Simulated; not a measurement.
**C7H12: one molecule under many settings**

How do the results and run time of C7H12 respond when the settings are drawn wide?

Method: the settings change from run to run; program: unnamed code, Gaussian basis.

## Step 1: The geometry

The structure was relaxed beforehand with PBE0-D4 in a triple-zeta def2 set.

SMILES `CCC1=CCCC1`, 19 atoms, charge 0, spin multiplicity 1.

Atoms are counted from 1 here; the program's logs count them from 0.

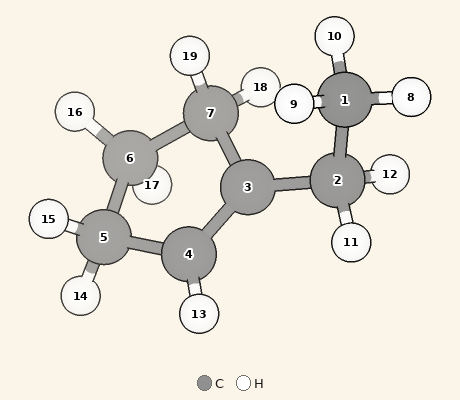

The structure; carbon grey, hydrogen white; atoms are numbered from 1 in the order of the file.

## Step 2: CAM-B3LYP/6-31G

Set apart from the defaults: density fitting with def2-universal-jkfit, a grid of angular degree 11, D4 dispersion.

File in.yaml:

```yaml
crystal:
  periodic: [false, false, false]
  atoms:
    - {symbol: C, position_ang: [-2.412722, -0.878039, -0.155332]}
    - {symbol: C, position_ang: [-1.013633, -1.448556, 0.055127]}
    - {symbol: C, position_ang: [0.059752, -0.418780, -0.037517]}
    - {symbol: C, position_ang: [1.054262, -0.373312, -0.921649]}
    - {symbol: C, position_ang: [1.921025, 0.838240, -0.751439]}
    - {symbol: C, position_ang: [1.506020, 1.357311, 0.634463]}
    - {symbol: C, position_ang: [0.105604, 0.779160, 0.875860]}
    - {symbol: H, position_ang: [-3.169467, -1.662360, -0.083360]}
    - {symbol: H, position_ang: [-2.499179, -0.412881, -1.140351]}
    - {symbol: H, position_ang: [-2.650162, -0.118782, 0.593553]}
    - {symbol: H, position_ang: [-0.820890, -2.238450, -0.676525]}
    - {symbol: H, position_ang: [-0.971013, -1.921396, 1.044851]}
    - {symbol: H, position_ang: [1.204648, -1.104318, -1.709265]}
    - {symbol: H, position_ang: [2.990424, 0.616121, -0.811858]}
    - {symbol: H, position_ang: [1.714239, 1.574133, -1.540059]}
    - {symbol: H, position_ang: [1.539927, 2.445431, 0.712454]}
    - {symbol: H, position_ang: [2.192359, 0.955870, 1.384768]}
    - {symbol: H, position_ang: [-0.069743, 0.516757, 1.924419]}
    - {symbol: H, position_ang: [-0.681450, 1.493831, 0.601860]}
basis:
  gaussian: {orbitals: 6-31G, fitting: {mean_field: def2-universal-jkfit}, final_grid: {core_spheres: 5, valence_spheres: 4, degree: 11}}
hamiltonian: {xc: {name: CAM-B3LYP}, dispersion: d4}
output: {forces: true}
```

Command:

```
dft run in.yaml --threads 2 --pin off --events-out ev --progress --plain --max-ram 31744MiB --backend cpu
```

Standard output, cut to the lines that bear on the results:

```text
Functional definition: CAM-B3LYP
  name "CAM-B3LYP"
  cite "Yanai, Tew & Handy, Chem. Phys. Lett. 393, 51 (2004) doi:10.1016/j.cplett.2004.06.011"
  cite "Iikura, Tsuneda, Yanai & Hirao, J. Chem. Phys. 115, 3540 (2001) doi:10.1063/1.1383587"
  cite "Becke, Phys. Rev. A 38, 3098 (1988) doi:10.1103/PhysRevA.38.3098"
  cite "Lee, Yang & Parr, Phys. Rev. B 37, 785 (1988) doi:10.1103/PhysRevB.37.785"
  cite "Vosko, Wilk & Nusair, Can. J. Phys. 58, 1200 (1980) doi:10.1139/p80-159"
[...]
  # Exact exchange under (alpha + beta erf(omega r))/r, Becke's under what is left of 1/r.
[...]
741 factors; integrals over basis functions are off by at most 4.1e-2 eV
741 factors; integrals over basis functions are off by at most 3.3e-7 eV
[...]
mean field -7448.22106606 eV, -273.7170755923 hartree, gradient 4.8e-5 eV, S^2 0.000000; 0 other end points of the search recorded, 0 dependent functions left out
[...]
reference -7448.22125532 eV, -273.7170825471 hartree; 27, 27 occupied and 60, 60 virtual orbitals, 741 factors
Total energy: -7448.58673892 eV, -273.7305138220 hartree
Atom 0 at    -2.412722    -0.878039    -0.155332 Å, force    -0.287185     0.103144    -0.036963 eV/Å
Atom 1 at    -1.013633    -1.448556     0.055127 Å, force     0.027196    -0.369743     0.053322 eV/Å
Atom 2 at     0.059752    -0.418780    -0.037517 Å, force    -0.056459     0.039589    -0.041194 eV/Å
Atom 3 at     1.054262    -0.373312    -0.921649 Å, force     0.060466    -0.409920    -0.323624 eV/Å
Atom 4 at     1.921025     0.838240    -0.751439 Å, force     0.285822     0.143248    -0.360302 eV/Å
Atom 5 at     1.506020     1.357311     0.634463 Å, force     0.131477     0.300218     0.364204 eV/Å
Atom 6 at     0.105604     0.779160     0.875860 Å, force    -0.277911    -0.048236     0.140499 eV/Å
Atom 7 at    -3.169467    -1.662360    -0.083360 Å, force    -0.056614    -0.043433    -0.005681 eV/Å
Atom 8 at    -2.499179    -0.412881    -1.140351 Å, force     0.001512     0.019937    -0.074254 eV/Å
Atom 9 at    -2.650162    -0.118782     0.593553 Å, force     0.015773     0.047463     0.048371 eV/Å
Atom 10 at    -0.820890    -2.238450    -0.676525 Å, force    -0.009882    -0.054229    -0.029636 eV/Å
Atom 11 at    -0.971013    -1.921396     1.044851 Å, force     0.007667     0.010953     0.077663 eV/Å
Atom 12 at     1.204648    -1.104318    -1.709265 Å, force     0.036819     0.024485     0.016893 eV/Å
Atom 13 at     2.990424     0.616121    -0.811858 Å, force     0.067337    -0.010794     0.038826 eV/Å
Atom 14 at     1.714239     1.574133    -1.540059 Å, force    -0.023029     0.054813     0.001653 eV/Å
Atom 15 at     1.539927     2.445431     0.712454 Å, force    -0.029829     0.056559    -0.013705 eV/Å
Atom 16 at     2.192359     0.955870     1.384768 Å, force     0.116241    -0.009846     0.027089 eV/Å
Atom 17 at    -0.069743     0.516757     1.924419 Å, force     0.030001     0.003445     0.084105 eV/Å
Atom 18 at    -0.681450     1.493831     0.601860 Å, force    -0.039403     0.142347     0.032735 eV/Å
Dipole moment:    -0.047552     0.006140     0.023629 e Å
```

It took 1.2 s on 2 threads of AMD EPYC 7R13, shared host.

Largest force 0.526 eV/Å, dipole 0.26 D.

## Step 3: RPA/6-31G

Options: multiplicity 3, correlated electrons set to all.

in.yaml: that of step 2 with these lines changed.

```diff
@@ -23,4 +23,5 @@
 basis:
-  gaussian: {orbitals: 6-31G, fitting: {mean_field: def2-universal-jkfit}, final_grid: {core_spheres: 5, valence_spheres: 4, degree: 11}}
-hamiltonian: {xc: {name: CAM-B3LYP}, dispersion: d4}
-output: {forces: true}
+  gaussian: {orbitals: 6-31G}
+magnetization: {spin_polarized: true, initial_magnetization: 2}
+hamiltonian: {xc: {name: HF}}
+correlation: {method: rpa, electrons: all}
```

Launched as before.

Standard output:

```text
Functional definition: HF
  name "HF"
  cite "Fock, Z. Phys. 61, 126 (1930) doi:10.1007/BF01340294"
  parent pbe
  exchange = exact_x
  correlation = 0
1273 factors; integrals over basis functions are off by at most 1.8e-4 eV
mean field evaluation 1: about -7391.8493 eV, gradient 2.3e1 eV
mean field evaluation 2: about -7391.8489 eV, gradient 2.3e1 eV
mean field evaluation 4: about -7396.2465 eV, gradient 3.2e0 eV
mean field evaluation 8: about -7396.4094 eV, gradient 4.7e-4 eV
mean field -7396.40877532 eV, -271.8130090271 hartree, gradient 2.5e-6 eV, S^2 2.024933; 0 other end points of the search recorded, 0 dependent functions left out
reference -7396.40877532 eV, -271.8130090271 hartree; 28, 26 occupied and 59, 61 virtual orbitals, 1273 factors
Total energy: -7415.41724962 eV, -272.5115575733 hartree
```

It took 2.2 s on 2 threads of AMD EPYC 7R13, shared host; peak memory 0.27 GiB.

⟨S²⟩ 2.025.

## Step 4: BHLYP/cc-pVDZ

Set apart from the defaults: atoms shaken by 0.08 Å, D4 dispersion, high accuracy.

File in.yaml:

```yaml
crystal:
  periodic: [false, false, false]
  atoms:
    - {symbol: C, position_ang: [-2.396937, -0.935555, -0.307282]}
    - {symbol: C, position_ang: [-1.063051, -1.469846, 0.019335]}
    - {symbol: C, position_ang: [-0.073830, -0.396664, 0.009452]}
    - {symbol: C, position_ang: [0.958076, -0.343686, -0.911282]}
    - {symbol: C, position_ang: [1.808653, 0.736260, -0.704771]}
    - {symbol: C, position_ang: [1.408331, 1.373617, 0.638433]}
    - {symbol: C, position_ang: [0.045767, 0.725677, 0.824613]}
    - {symbol: H, position_ang: [-3.235561, -1.631674, -0.121513]}
    - {symbol: H, position_ang: [-2.438085, -0.351736, -1.182570]}
    - {symbol: H, position_ang: [-2.722575, -0.190665, 0.494257]}
    - {symbol: H, position_ang: [-0.778428, -2.174818, -0.720467]}
    - {symbol: H, position_ang: [-0.830598, -1.871818, 0.927504]}
    - {symbol: H, position_ang: [1.231060, -1.004537, -1.679143]}
    - {symbol: H, position_ang: [2.974755, 0.553360, -0.813803]}
    - {symbol: H, position_ang: [1.636023, 1.586727, -1.562519]}
    - {symbol: H, position_ang: [1.575917, 2.493359, 0.633986]}
    - {symbol: H, position_ang: [2.145839, 0.938432, 1.417253]}
    - {symbol: H, position_ang: [-0.205090, 0.504038, 1.786590]}
    - {symbol: H, position_ang: [-0.704578, 1.518032, 0.652654]}
basis:
  gaussian: {orbitals: cc-pVDZ}
hamiltonian: {xc: {name: BHLYP}, dispersion: d4}
accuracy: high
output: {forces: true}
```

Launched as before.

Standard output, cut to the lines that bear on the results:

```text
Functional definition: BHLYP
  name "BHLYP"
  cite "Becke, J. Chem. Phys. 98, 1372 (1993) doi:10.1063/1.464304"
  cite "Becke, Phys. Rev. A 38, 3098 (1988) doi:10.1103/PhysRevA.38.3098"
  cite "Lee, Yang & Parr, Phys. Rev. B 37, 785 (1988) doi:10.1103/PhysRevB.37.785"
[...]
3960 factors; integrals over basis functions are off by at most 8.1e-9 eV
[...]
mean field -7448.07672349 eV, -273.7117711006 hartree, gradient 2.9e-8 eV, S^2 0.000000; 0 other end points of the search recorded, 0 dependent functions left out
[...]
reference -7448.07676091 eV, -273.7117724756 hartree; 27, 27 occupied and 131, 131 virtual orbitals, 3960 factors
Total energy: -7448.55989055 eV, -273.7295271624 hartree
Atom 0 at    -2.396937    -0.935555    -0.307282 Å, force    -2.745821     0.643746     4.198351 eV/Å
Atom 1 at    -1.063051    -1.469846     0.019335 Å, force     0.480400     1.590310    -2.032313 eV/Å
[...]
Atom 9 at    -2.722575    -0.190665     0.494257 Å, force     0.719613    -0.411295    -0.738914 eV/Å
Atom 10 at    -0.778428    -2.174818    -0.720467 Å, force     0.421776    -0.927436    -0.770225 eV/Å
Atom 11 at    -0.830598    -1.871818     0.927504 Å, force    -0.842669    -1.908196     3.132722 eV/Å
Atom 12 at     1.231060    -1.004537    -1.679143 Å, force    -0.353467    -1.363336    -1.000648 eV/Å
Atom 13 at     2.974755     0.553360    -0.813803 Å, force    -2.321360     0.083218     0.298326 eV/Å
Atom 14 at     1.636023     1.586727    -1.562519 Å, force     0.363557    -1.833294     1.591934 eV/Å
Atom 15 at     1.575917     2.493359     0.633986 Å, force    -0.875056    -1.304096     0.224897 eV/Å
Atom 16 at     2.145839     0.938432     1.417253 Å, force    -1.178374     0.772566    -0.940552 eV/Å
Atom 17 at    -0.205090     0.504038     1.786590 Å, force    -0.289427    -0.737043     3.504514 eV/Å
Atom 18 at    -0.704578     1.518032     0.652654 Å, force    -0.305088    -0.183487    -0.603037 eV/Å
Dipole moment:    -0.083931    -0.039437     0.070219 e Å
```

Run time: 18 s. Hardware: 2 threads of AMD EPYC 7R13, shared host; peak memory 0.97 GiB.

Largest force 7.368 eV/Å, dipole 0.56 D.

## Step 5: PBE0-DH/def2-SVPD

Set apart from the defaults: density fitting with cc-pVTZ-jkfit.

File in.yaml:

```yaml
crystal:
  periodic: [false, false, false]
  atoms:
    - {symbol: C, position_ang: [-2.412722, -0.878039, -0.155332]}
    - {symbol: C, position_ang: [-1.013633, -1.448556, 0.055127]}
    - {symbol: C, position_ang: [0.059752, -0.418780, -0.037517]}
    - {symbol: C, position_ang: [1.054262, -0.373312, -0.921649]}
    - {symbol: C, position_ang: [1.921025, 0.838240, -0.751439]}
    - {symbol: C, position_ang: [1.506020, 1.357311, 0.634463]}
    - {symbol: C, position_ang: [0.105604, 0.779160, 0.875860]}
    - {symbol: H, position_ang: [-3.169467, -1.662360, -0.083360]}
    - {symbol: H, position_ang: [-2.499179, -0.412881, -1.140351]}
    - {symbol: H, position_ang: [-2.650162, -0.118782, 0.593553]}
    - {symbol: H, position_ang: [-0.820890, -2.238450, -0.676525]}
    - {symbol: H, position_ang: [-0.971013, -1.921396, 1.044851]}
    - {symbol: H, position_ang: [1.204648, -1.104318, -1.709265]}
    - {symbol: H, position_ang: [2.990424, 0.616121, -0.811858]}
    - {symbol: H, position_ang: [1.714239, 1.574133, -1.540059]}
    - {symbol: H, position_ang: [1.539927, 2.445431, 0.712454]}
    - {symbol: H, position_ang: [2.192359, 0.955870, 1.384768]}
    - {symbol: H, position_ang: [-0.069743, 0.516757, 1.924419]}
    - {symbol: H, position_ang: [-0.681450, 1.493831, 0.601860]}
basis:
  gaussian: {orbitals: def2-SVPD, fitting: {mean_field: cc-pVTZ-jkfit}}
hamiltonian: {xc: {name: PBE0-DH}}
```

Launched as before.

Standard output, cut to the lines that bear on the results:

```text
Functional definition: PBE0-DH
  name "PBE0-DH"
  cite "Brémond & Adamo, J. Chem. Phys. 135, 024106 (2011) doi:10.1063/1.3604569"
  cite "Perdew, Burke & Ernzerhof, Phys. Rev. Lett. 77, 3865 (1996) doi:10.1103/PhysRevLett.77.3865"
[...]
913 factors; integrals over basis functions are off by at most 1.2e-1 eV
[...]
mean field -7436.31901356 eV, -273.2796832303 hartree, gradient 8.5e-6 eV, S^2 0.000000; 0 other end points of the search recorded, 0 dependent functions left out
7 core orbitals not correlated: weight in the atoms' cores, before any rotation towards them, 1.000 or more for the frozen orbitals, at most 0.000 for the correlated occupied ones
reference -7436.31904109 eV, -273.2796842418 hartree; 20, 20 occupied and 209, 209 virtual orbitals, 913 factors
second order -34.09066886 eV of doubles, -0.00000000 eV of singles
Total energy: -7440.58037469 eV, -273.4362853635 hartree
```

Wall time 7 s (2 threads of AMD EPYC 7R13, shared host); peak memory 0.51 GiB.

(Continued in part 2 of 2.)
